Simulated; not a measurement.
# EuS: infrared lines

EuS in the cubic space group Fm3̄m, with a = 5.874 Å. Zone-centre modes computed with PBEsol+U by linear response (a plane-wave cutoff of 420 eV and 12 × 12 × 12 k-points), at the computed lattice constants. Each line is drawn with a width of 6 cm⁻¹, chosen for the plot; the lines are those of transverse modes, and the longitudinal ones of polar modes lie higher.

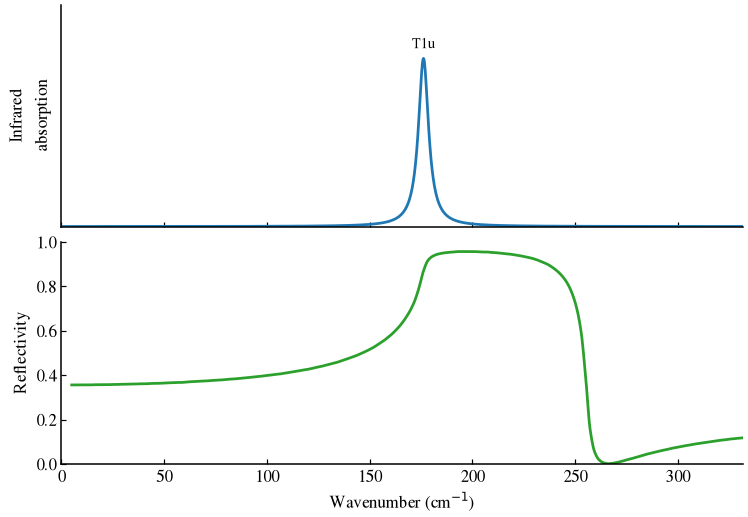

With two atoms in the primitive cell there are 3 optical modes. The two transverse ones lie at 176.2 cm⁻¹; the longitudinal one is lifted by its electric field. The vibrations raise the dielectric constant from 7.42 (electrons alone) to 15.65. By the Lyddane–Sachs–Teller relation the longitudinal partner of the single infrared mode then lies at 256 cm⁻¹. More than 80 % of the light is reflected from about 175 to 245 cm⁻¹: the reststrahlen band. The reflectivity treats each mode as an oscillator whose damping is assumed to be 2 % of its frequency.

The run is spin-polarised and ferromagnetic; other magnetic orders weren't compared here.

Run time: 75 s on 4 threads of Intel Xeon 6975P-C (Granite Rapids), shared host (DFPT phonons, PBEsol+U, spin-polarised, EuS, 2 atoms, k-mesh 12×12×12, cutoff 420 eV).
